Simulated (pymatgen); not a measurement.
# MnNiBi₂O₆: powder lines when the lattice is scaled

MnNiBi₂O₆, monoclinic, space group P2₁/c (No. 14), with a = 5.442 Å, b = 5.661 Å, c = 9.461 Å and β = 124.8° (computed by DFT). Kinematic patterns for Mo Kα radiation (0.7107 Å), computed for this cell and for copies with all axes scaled by −2.0 % and +1.0 %.

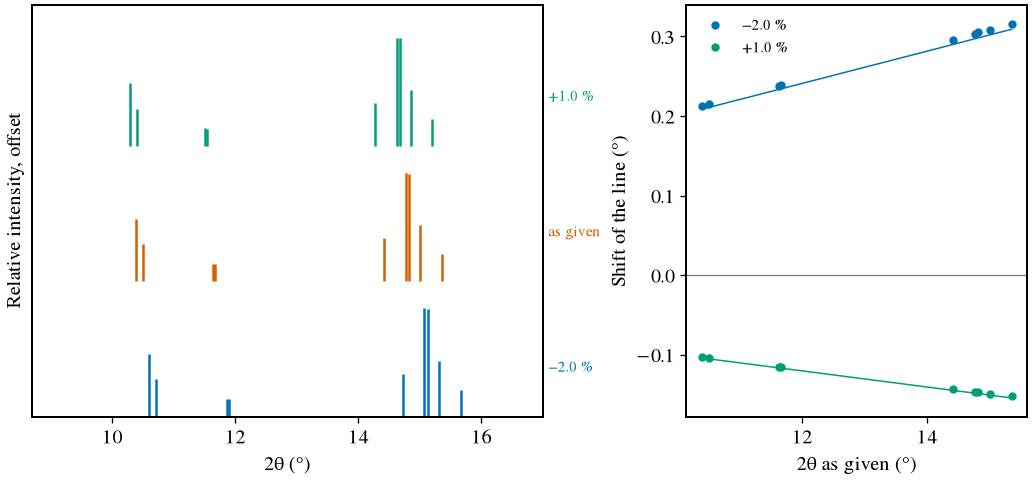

When every axis shrinks by 2.0 %, (111̄) at 10.39° moves by 0.21° and (021) at 15.36° by 0.32°. Differentiating Bragg's law gives Δ(2θ) = −2 tan θ · Δd/d (the curves on the right), so the same strain shifts lines at high angles most. That's why lattice constants are best taken from them.

What the underlying runs cost (pymatgen, X-ray powder pattern, MnNiBi2O6): 3 runs, 1.2 to 1.3 s each, on 1 thread of Arm Neoverse V2, shared host.
